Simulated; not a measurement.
# Br interstitial in CsBr: how the atoms around it move

A Br interstitial in CsBr, a crystal with space group Pm3̄m: charge state −1, in a supercell of 55 atoms. The atoms were relaxed with PBEsol.

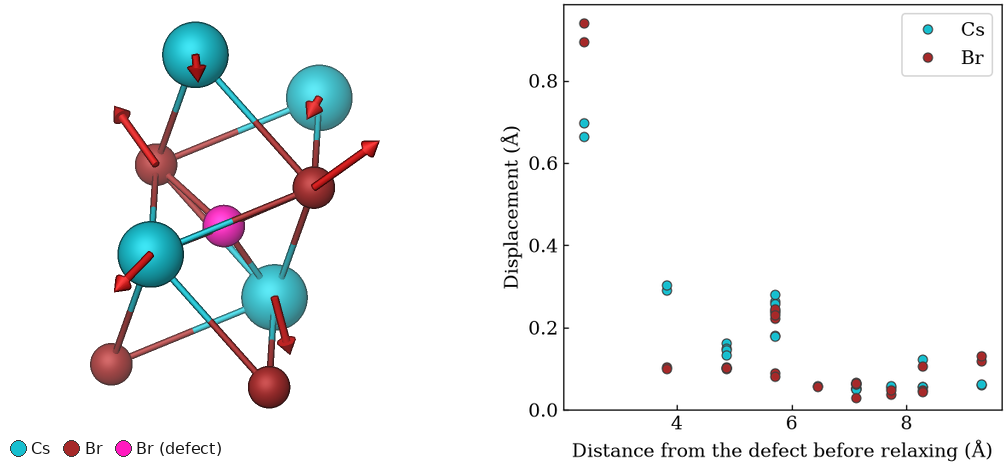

Left: the surroundings of the defect before relaxing, with arrows 2 times as long as the displacements. Right: how far each other atom moves.

The nearest neighbours of the Br atom are two Cs and two Br. Their distance from it grows from 2.37 to 3.15 Å on average. They don't all do so alike: afterwards they lie between 3.08 and 3.23 Å away. Br itself leaves the site's centre by 0.13 Å. The largest displacement of another atom is 0.94 Å; beyond 6.4 Å, half the shortest distance between a defect and its periodic image, no atom moves by more than 0.14 Å.

Cost of the run (relaxation of atoms, PBEsol, Cs27Br28, 55 atoms, charge -1, k-mesh 1×1×1, cutoff 420 eV): 86 s of wall time on 8 threads of Arm Neoverse V2, shared host.
